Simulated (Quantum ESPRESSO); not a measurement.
# LaCo2P2: parallel and opposed starts

Does LaCo2P2 prefer parallel or opposed moments?

Program: Quantum ESPRESSO 7.5. Level of theory: PBEsol; plane waves with GBRV 1.5 PBEsol potentials, no spin-orbit coupling. Results are calculated unless marked as measured.

**Measured values to reproduce.**

“Co-existence of short- and long-range magnetic order in LaCo2P2” (2021, arxiv:2107.02560) quotes from earlier work for LaCo2P2, tetragonal ThCr2Si2-type (polycrystalline, earlier study): moment (ordered moment per Co, perpendicular to [001]) 0.44 ± 0.03 μB [Literature value from an earlier neutron study; in-plane direction not resolved by powder …].

**1. Set-up**

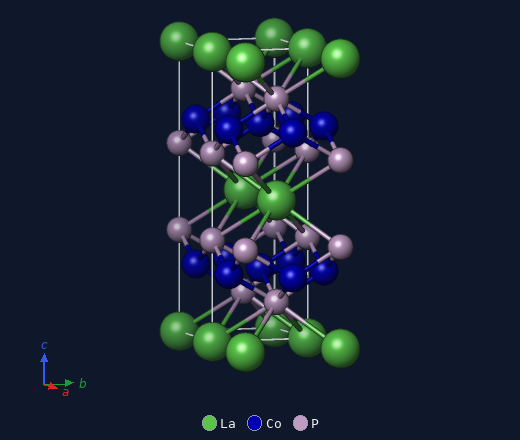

The cell as given, slightly off an axis (lanthanum green, cobalt blue, phosphorus pink). 2×1×1 cells are drawn. This picture shows the conventional cell, with its axes. Some periodic images of atoms are drawn too.

The cell comes from Materials Project 2023-11-01, a database of computed structures, and need not be the stable phase.

**2. Start 1: ferro ++**

The signs are those of the starting moments on the seeded atoms, the atoms that are given a moment.

The input, pw.in:

```
&CONTROL
  calculation = 'scf'
  prefix = 'pwscf'
  outdir = './tmp'
  pseudo_dir = './pseudo'
  disk_io = 'nowf'
/
&SYSTEM
  ibrav = 0
  celldm(1) = 8
  nat = 5
  ntyp = 3
  ecutwfc = 40
  ecutrho = 280
  nbnd = 39
  occupations = 'smearing'
  smearing = 'fd'
  degauss = 0.00734986
  nspin = 2
  starting_magnetization(1) = 0
  starting_magnetization(2) = 0.1176
  starting_magnetization(3) = 0
/
&ELECTRONS
  conv_thr = 1d-08
  electron_maxstep = 150
  mixing_beta = 0.3
/
ATOMIC_SPECIES
La    138.9055 la_pbesol_v1.uspp.F.UPF
Co     58.9332 co_pbesol_v1.2.uspp.F.UPF
P      30.9738 p_pbesol_v1.5.uspp.F.UPF
CELL_PARAMETERS alat
  -0.4488546757941    0.4488546757941    1.3008520395518
   0.4488546757941   -0.4488546757941    1.3008520395518
   0.4488546757941    0.4488546757941   -1.3008520395518
ATOMIC_POSITIONS crystal
La      0.0000000000    0.0000000000    0.0000000000
Co      0.7500000000    0.2500000000    0.5000000000
Co      0.2500000000    0.7500000000    0.5000000000
P       0.3503490900    0.3503490900    0.0000000000
P       0.6496509100    0.6496509100    0.0000000000
K_POINTS automatic
14 14 14 0 0 0
```

Started as:

```bash
OMP_NUM_THREADS=1 mpirun -n 4 pw.x -nk 4 -in pw.in > pw.out
```

Output:

```text
Program PWSCF v.7.5 starts

     Message from routine setup:
     using ibrav=0 with symmetry is DISCOURAGED, use correct ibrav instead

     K-points division:     npool     =       4
     Subspace diagonalization in iterative solution of the eigenvalue problem:

     G-vector sticks info
     --------------------
     sticks:   dense  smooth     PW     G-vecs:    dense   smooth      PW
     Sum        2353    1353    485                42319    18365    4009

     Using Slab Decomposition

     bravais-lattice index     =            0
     lattice parameter (alat)  =       8.0000  a.u.
     unit-cell volume          =     536.7467 (a.u.)^3
     number of atoms/cell      =            5
     number of atomic types    =            3
     number of electrons       =        55.00
     number of Kohn-Sham states=           39
     kinetic-energy cutoff     =      40.0000  Ry
     charge density cutoff     =     280.0000  Ry
     scf convergence threshold =      1.0E-08
     mixing beta               =       0.3000
     number of iterations used =            8  plain     mixing
     Exchange-correlation= SLA  PW   PSX  PSC
                           (   1   4  10   8   0   0   0)

     celldm(1)=   8.000000  celldm(2)=   0.000000  celldm(3)=   0.000000
     celldm(4)=   0.000000  celldm(5)=   0.000000  celldm(6)=   0.000000

     crystal axes: (cart. coord. in units of alat)
               a(1) = (  -0.448855   0.448855   1.300852 )
               a(2) = (   0.448855  -0.448855   1.300852 )
               a(3) = (   0.448855   0.448855  -1.300852 )

     reciprocal axes: (cart. coord. in units 2 pi/alat)
               b(1) = ( -0.000000  1.113946  0.384363 )
               b(2) = (  1.113946 -0.000000  0.384363 )
               b(3) = (  1.113946  1.113946  0.000000 )

     PseudoPot. # 1 for La read from file:
     la_pbesol_v1.uspp.F.UPF
     Pseudo is Ultrasoft + core correction, Zval = 11.0
     Generated by new atomic code, or converted to UPF format
     Using radial grid of  995 points,  8 beta functions with:
                l(1) =   0
                l(2) =   0
                l(3) =   1
                l(4) =   1
                l(5) =   2
                l(6) =   2
                l(7) =   3
                l(8) =   3
     Q(r) pseudized with  8 coefficients,  rinner =    1.700   1.700   1.700
                                                       1.700   1.700   1.700
                                                       1.700

     PseudoPot. # 2 for Co read from file:
     co_pbesol_v1.2.uspp.F.UPF
     Pseudo is Ultrasoft + core correction, Zval = 17.0
     Generated by new atomic code, or converted to UPF format
     Using radial grid of  863 points,  6 beta functions with:
                l(1) =   0
                l(2) =   0
                l(3) =   1
                l(4) =   1
                l(5) =   2
                l(6) =   2
     Q(r) pseudized with  8 coefficients,  rinner =    1.200   1.200   1.200
                                                       1.200   1.200

     PseudoPot. # 3 for P  read from file:
     p_pbesol_v1.5.uspp.F.UPF
     Pseudo is Ultrasoft + core correction, Zval =  5.0
     Generated by new atomic code, or converted to UPF format
     Using radial grid of  903 points,  6 beta functions with:
                l(1) =   0
                l(2) =   0
                l(3) =   1
                l(4) =   1
                l(5) =   2
                l(6) =   2
     Q(r) pseudized with  8 coefficients,  rinner =    1.300   1.300   1.300
                                                       1.300   1.300

     atomic species   valence    mass     pseudopotential
     La               11.00   138.90550     La( 1.00)
     Co               17.00    58.93320     Co( 1.00)
     P                 5.00    30.97380     P ( 1.00)

     Starting magnetic structure
     atomic species   magnetization
     La              0.000
     Co              0.118
     P               0.000

     16 Sym. Ops., with inversion, found

   Cartesian axes

     site n.     atom                  positions (alat units)
         1        La     tau(   1) = (   0.0000000   0.0000000   0.0000000  )
         2        Co     tau(   2) = (   0.0000000   0.4488547   0.6504260  )
         3        Co     tau(   3) = (   0.4488547   0.0000000   0.6504260  )
         4        P      tau(   4) = (   0.0000000   0.0000000   0.9115047  )
         5        P      tau(   5) = (  -0.0000000  -0.0000000   1.6901994  )

     number of k points=   244  Fermi-Dirac smearing, width (Ry)=  0.0073

     Number of k-points >= 100: set verbosity='high' to print them.

     Dense  grid:    42319 G-vectors     FFT dimensions: (  64,  64,  64)

     Smooth grid:    18365 G-vectors     FFT dimensions: (  48,  48,  48)

     Check: negative core charge=   -0.000019
     Generating pointlists ...
     new r_m :   0.3072 (alat units)  2.4574 (a.u.) for type    1
     new r_m :   0.2142 (alat units)  1.7136 (a.u.) for type    2
     new r_m :   0.2142 (alat units)  1.7136 (a.u.) for type    3

     Initial potential from superposition of free atoms

     starting charge      52.9703, renormalised to      55.0000

     negative rho (up, down):  3.958E-02 3.959E-02
     Starting wfcs are   54 randomized atomic wfcs

     Self-consistent Calculation

     iteration #  1     ecut=    40.00 Ry     beta= 0.30
     Davidson diagonalization with overlap
     ethr =  1.00E-02,  avg # of iterations =  3.2

     negative rho (up, down):  1.532E-02 1.299E-02

     total energy              =    -717.73158574 Ry
     estimated scf accuracy    <      30.96237006 Ry

     total magnetization       =     1.92 Bohr mag/cell
     absolute magnetization    =     2.51 Bohr mag/cell

     iteration #  2     ecut=    40.00 Ry     beta= 0.30
     Davidson diagonalization with overlap
     ethr =  1.00E-02,  avg # of iterations =  4.5

     negative rho (up, down):  1.734E-02 1.515E-02

     total energy              =    -729.27867104 Ry
     estimated scf accuracy    <      41.42807561 Ry

     total magnetization       =     0.12 Bohr mag/cell
     absolute magnetization    =     0.20 Bohr mag/cell

     iteration #  3     ecut=    40.00 Ry     beta= 0.30
     Davidson diagonalization with overlap
     ethr =  1.00E-02,  avg # of iterations =  2.0

     negative rho (up, down):  2.036E-02 1.844E-02

     total energy              =    -729.20877003 Ry
     estimated scf accuracy    <       8.83188198 Ry

     total magnetization       =     0.44 Bohr mag/cell
     absolute magnetization    =     0.55 Bohr mag/cell

     [... further iterations left out ...]

     iteration # 17     ecut=    40.00 Ry     beta= 0.30
     Davidson diagonalization with overlap
     ethr =  3.95E-09,  avg # of iterations =  2.9

     negative rho (up, down):  2.591E-02 2.619E-02

     total energy              =    -730.08247607 Ry
     estimated scf accuracy    <       0.00000197 Ry

     total magnetization       =     0.97 Bohr mag/cell
     absolute magnetization    =     1.07 Bohr mag/cell

     iteration # 18     ecut=    40.00 Ry     beta= 0.30
     Davidson diagonalization with overlap
     ethr =  3.58E-09,  avg # of iterations =  1.7

     negative rho (up, down):  2.590E-02 2.617E-02

     total energy              =    -730.08247635 Ry
     estimated scf accuracy    <       0.00000044 Ry

     total magnetization       =     0.96 Bohr mag/cell
     absolute magnetization    =     1.06 Bohr mag/cell

     iteration # 19     ecut=    40.00 Ry     beta= 0.30
     Davidson diagonalization with overlap
     ethr =  8.00E-10,  avg # of iterations =  2.9

     negative rho (up, down):  2.590E-02 2.617E-02

     total energy              =    -730.08247646 Ry
     estimated scf accuracy    <       0.00000003 Ry

     total magnetization       =     0.96 Bohr mag/cell
     absolute magnetization    =     1.06 Bohr mag/cell

     iteration # 20     ecut=    40.00 Ry     beta= 0.30
     Davidson diagonalization with overlap
     ethr =  5.62E-11,  avg # of iterations =  4.5

     negative rho (up, down):  2.591E-02 2.617E-02

     Magnetic moment per site  (integrated on atomic sphere of radius R)
     atom   1 (R=0.307)  charge=  8.3854  magn=  0.0115
     atom   2 (R=0.214)  charge= 15.0448  magn=  0.4629
     atom   3 (R=0.214)  charge= 15.0448  magn=  0.4629
     atom   4 (R=0.214)  charge=  2.4758  magn=  0.0042
     atom   5 (R=0.214)  charge=  2.4758  magn=  0.0042

     End of self-consistent calculation

     Number of k-points >= 100: set verbosity='high' to print the bands.

     the Fermi energy is    14.2859 ev

!    total energy              =    -730.08247647 Ry
     estimated scf accuracy    <          6.0E-09 Ry
     smearing contrib. (-TS)   =      -0.00925316 Ry
     internal energy E=F+TS    =    -730.07322332 Ry

     The total energy is F=E-TS. E is the sum of the following terms:
     one-electron contribution =    -530.05002027 Ry
     hartree contribution      =     295.02483616 Ry
     xc contribution           =    -125.76593965 Ry
     ewald contribution        =    -369.28209956 Ry

     total magnetization       =     0.96 Bohr mag/cell
     absolute magnetization    =     1.06 Bohr mag/cell

     convergence has been achieved in  20 iterations

=------------------------------------------------------------------------------=
   JOB DONE.
=------------------------------------------------------------------------------=
```

Wall time 33 min (4 MPI ranks of Intel Xeon at 2.50GHz (Skylake/Cascade Lake), shared host); peak memory 1.6 GiB.

Spin moment in the atom's sphere by atom:

| atom | spin moment in the atom's sphere (μB) |
| --- | --- |
| La1 | 0.011 |
| Co2 | 0.463 |
| Co3 | 0.463 |
| P4 | 0.004 |
| P5 | 0.004 |

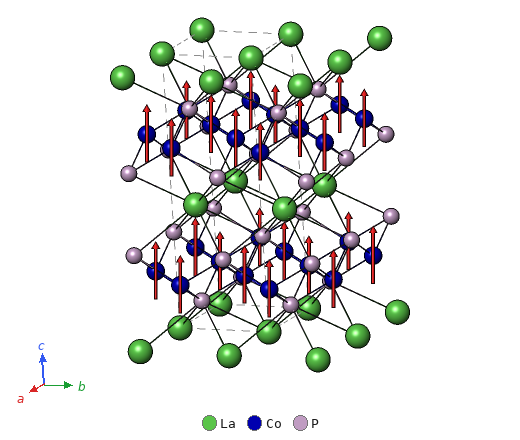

Spin moment in the atom's sphere as arrows, the longest 0.463 μB. Up and down stand for the sign. Arrows give size and sign along the axis of quantisation, drawn up and down the page. 2×2×1 conventional cells are drawn. Some periodic images of atoms are drawn too.

Read from the output:

```
smearing term TS : 0.1259 eV
net moment       : 0.961 μB
integrated |m|   : 1.06 μB
final state      : ferromagnetic
```

**3. Run 2 (antiferro +−)**

pw.in: that of step 2 with these lines changed.

```diff
@@ -11,6 +11,6 @@
   nat = 5
-  ntyp = 3
+  ntyp = 4
   ecutwfc = 40
   ecutrho = 280
-  nbnd = 39
+  nbnd = 37
   occupations = 'smearing'
@@ -21,3 +21,4 @@
   starting_magnetization(2) = 0.1176
-  starting_magnetization(3) = 0
+  starting_magnetization(3) = -0.1176
+  starting_magnetization(4) = 0
 /
@@ -30,3 +31,4 @@
 La    138.9055 la_pbesol_v1.uspp.F.UPF
-Co     58.9332 co_pbesol_v1.2.uspp.F.UPF
+Co1    58.9332 co_pbesol_v1.2.uspp.F.UPF
+Co2    58.9332 co_pbesol_v1.2.uspp.F.UPF
 P      30.9738 p_pbesol_v1.5.uspp.F.UPF
@@ -38,4 +40,4 @@
 La      0.0000000000    0.0000000000    0.0000000000
-Co      0.7500000000    0.2500000000    0.5000000000
-Co      0.2500000000    0.7500000000    0.5000000000
+Co1     0.7500000000    0.2500000000    0.5000000000
+Co2     0.2500000000    0.7500000000    0.5000000000
 P       0.3503490900    0.3503490900    0.0000000000
```

Output:

```text
[banner, memory and clock lines left out]
Program PWSCF v.7.5 starts

     Message from routine setup:
     using ibrav=0 with symmetry is DISCOURAGED, use correct ibrav instead

     bravais-lattice index     =            0
     lattice parameter (alat)  =       8.0000  a.u.
     unit-cell volume          =     536.7467 (a.u.)^3
     number of atoms/cell      =            5
     number of atomic types    =            4
     number of electrons       =        55.00
     number of Kohn-Sham states=           37
     kinetic-energy cutoff     =      40.0000  Ry
     charge density cutoff     =     280.0000  Ry
     scf convergence threshold =      1.0E-08
     mixing beta               =       0.3000
     number of iterations used =            8  plain     mixing
     Exchange-correlation= SLA  PW   PSX  PSC
                           (   1   4  10   8   0   0   0)

     celldm(1)=   8.000000  celldm(2)=   0.000000  celldm(3)=   0.000000
     celldm(4)=   0.000000  celldm(5)=   0.000000  celldm(6)=   0.000000

     crystal axes: (cart. coord. in units of alat)
               a(1) = (  -0.448855   0.448855   1.300852 )
               a(2) = (   0.448855  -0.448855   1.300852 )
               a(3) = (   0.448855   0.448855  -1.300852 )

     reciprocal axes: (cart. coord. in units 2 pi/alat)
               b(1) = ( -0.000000  1.113946  0.384363 )
               b(2) = (  1.113946 -0.000000  0.384363 )
               b(3) = (  1.113946  1.113946  0.000000 )

     PseudoPot. # 1 for La read from file:
     la_pbesol_v1.uspp.F.UPF
     Pseudo is Ultrasoft + core correction, Zval = 11.0

     PseudoPot. # 2 for Co read from file:
     co_pbesol_v1.2.uspp.F.UPF
     Pseudo is Ultrasoft + core correction, Zval = 17.0

     PseudoPot. # 3 for Co read from file:
     co_pbesol_v1.2.uspp.F.UPF
     Pseudo is Ultrasoft + core correction, Zval = 17.0

     PseudoPot. # 4 for P  read from file:
     p_pbesol_v1.5.uspp.F.UPF
     Pseudo is Ultrasoft + core correction, Zval =  5.0

     atomic species   valence    mass     pseudopotential
     La               11.00   138.90550     La( 1.00)
     Co1              17.00    58.93320     Co( 1.00)
     Co2              17.00    58.93320     Co( 1.00)
     P                 5.00    30.97380     P ( 1.00)

     Starting magnetic structure
     atomic species   magnetization
     La              0.000
     Co1             0.118
     Co2            -0.118
     P               0.000

      8 Sym. Ops. (no inversion) found

   Cartesian axes

     site n.     atom                  positions (alat units)
         1        La     tau(   1) = (   0.0000000   0.0000000   0.0000000  )
         2        Co1    tau(   2) = (   0.0000000   0.4488547   0.6504260  )
         3        Co2    tau(   3) = (   0.4488547   0.0000000   0.6504260  )
         4        P      tau(   4) = (   0.0000000   0.0000000   0.9115047  )
         5        P      tau(   5) = (  -0.0000000  -0.0000000   1.6901994  )

     number of k points=   244  Fermi-Dirac smearing, width (Ry)=  0.0073

     Number of k-points >= 100: set verbosity='high' to print them.

     Dense  grid:    42319 G-vectors     FFT dimensions: (  64,  64,  64)

     Smooth grid:    18365 G-vectors     FFT dimensions: (  48,  48,  48)

     Check: negative core charge=   -0.000019
     Generating pointlists ...
     new r_m :   0.3072 (alat units)  2.4574 (a.u.) for type    1
     new r_m :   0.2142 (alat units)  1.7136 (a.u.) for type    2
     new r_m :   0.2142 (alat units)  1.7136 (a.u.) for type    3
     new r_m :   0.2142 (alat units)  1.7136 (a.u.) for type    4

     Initial potential from superposition of free atoms

     starting charge      52.9703, renormalised to      55.0000

     negative rho (up, down):  3.959E-02 3.959E-02
     Starting wfcs are   54 randomized atomic wfcs

     Self-consistent Calculation

     iteration #  1     ecut=    40.00 Ry     beta= 0.30
     Davidson diagonalization with overlap
     ethr =  1.00E-02,  avg # of iterations =  3.3

     negative rho (up, down):  1.153E-02 1.153E-02

     total energy              =    -716.86355444 Ry
     estimated scf accuracy    <      32.65482265 Ry

     total magnetization       =     0.00 Bohr mag/cell
     absolute magnetization    =     2.57 Bohr mag/cell

     iteration #  2     ecut=    40.00 Ry     beta= 0.30
     Davidson diagonalization with overlap
     ethr =  1.00E-02,  avg # of iterations =  4.7

     negative rho (up, down):  1.375E-02 1.375E-02

     total energy              =    -729.40765235 Ry
     estimated scf accuracy    <      43.20660052 Ry

     total magnetization       =     0.00 Bohr mag/cell
     absolute magnetization    =     0.20 Bohr mag/cell

     [... further iterations left out ...]

     iteration # 30     ecut=    40.00 Ry     beta= 0.30
     Davidson diagonalization with overlap
     ethr =  1.51E-10,  avg # of iterations =  1.6

     negative rho (up, down):  2.595E-02 2.595E-02

     total energy              =    -730.08121195 Ry
     estimated scf accuracy    <       0.00000001 Ry

     total magnetization       =     0.00 Bohr mag/cell
     absolute magnetization    =     0.00 Bohr mag/cell

     iteration # 31     ecut=    40.00 Ry     beta= 0.30
     Davidson diagonalization with overlap
     ethr =  2.15E-11,  avg # of iterations =  4.8

     negative rho (up, down):  2.595E-02 2.595E-02

     Magnetic moment per site  (integrated on atomic sphere of radius R)
     atom   1 (R=0.307)  charge=  8.3858  magn= -0.0000
     atom   2 (R=0.214)  charge= 15.0468  magn=  0.0001
     atom   3 (R=0.214)  charge= 15.0468  magn=  0.0001
     atom   4 (R=0.214)  charge=  2.4747  magn= -0.0000
     atom   5 (R=0.214)  charge=  2.4747  magn= -0.0000

     End of self-consistent calculation

     Number of k-points >= 100: set verbosity='high' to print the bands.

     the Fermi energy is    14.3084 ev

!    total energy              =    -730.08121195 Ry
     estimated scf accuracy    <          3.2E-09 Ry
     smearing contrib. (-TS)   =      -0.01249289 Ry
     internal energy E=F+TS    =    -730.06871907 Ry

     The total energy is F=E-TS. E is the sum of the following terms:
     one-electron contribution =    -530.07786690 Ry
     hartree contribution      =     295.04620889 Ry
     xc contribution           =    -125.75496150 Ry
     ewald contribution        =    -369.28209956 Ry

     total magnetization       =     0.00 Bohr mag/cell
     absolute magnetization    =     0.00 Bohr mag/cell

     convergence has been achieved in  31 iterations
```

Run time: 38 min. Hardware: 4 MPI ranks; peak memory 1.6 GiB.

Spin moment in the atom's sphere by atom:

| atom | spin moment in the atom's sphere (μB) |
| --- | --- |
| La1 | 0.0000 |
| Co2 | 0.0001 |
| Co3 | 0.0001 |
| P4 | 0.0000 |
| P5 | 0.0000 |

Read from the output:

* smearing term TS: 0.1700 eV
* net moment: 0 μB
* integrated |m|: 0 μB
* final state: non-magnetic

**4. Energies of the orders**

An order is kept where moments of 0.15 μB or more survive with the typed signs; meshes match where a doubled cell samples the same k points as the first cell.

Orders:

| start | final state | typed order kept | energy over the lowest (meV a seeded atom) | largest site moment (μB) | net moment (μB a cell of the first run) | mesh matched | CPU time (s) |
| --- | --- | --- | --- | --- | --- | --- | --- |
| ferro ++ | ferromagnetic | yes | 0 | 0.4629 | 0.9613 | yes | 6702 |
| antiferro +- | non-magnetic | no | 8.602 | 0 | 0 | yes | 8670 |

**5. What came out**

```yaml
lowest_state_found: ferromagnetic (from ferro ++)
largest_site_moment: 0.463 μB
state_without_moments: 8.60 meV a seeded atom higher
```

What this shows: At this level spin polarisation gains little. 1 start lost its moments. This is the lowest of 2 collinear or spinless starts, no proof of the ground state. A computed site moment is spin alone and hangs on the region that is counted: the program's spheres do not touch and miss the tail of the moment. Measured moments hold any orbital part as well, and belong to the order of the sample, which need not be the order of this run. Energies are free energies at an electronic temperature of 1160 K, which lowers moments and differences where the moments are itinerant.

Calculation against experiment:

| quantity | measured | in the sphere |
| --- | --- | --- |
| moment (Co) (μB) | 0.44 | 0.46 (+5.2 %) |

Measured values from arxiv:2107.02560 (2021).

**Verdict.** The moment is off by +5.2 %. No cell relaxation is part of this session.

[Logs and program files are shortened in this print: banners, set-up blocks, solver, clock and traceback lines can be left out without a mark of their own.]

[Logs are printed without paths, hosts, clocks, repeated set-up lines and the standing remarks that a program may print on its own settings, such as how far it seeks lower states.]

[Hosts, paths, dates, database ids (printed as entryN), source tags and the programs' standing remarks are cut or masked in the printed files.]

[Where a cell is said to come from a database of computed structures, the database is the Materials Project.]
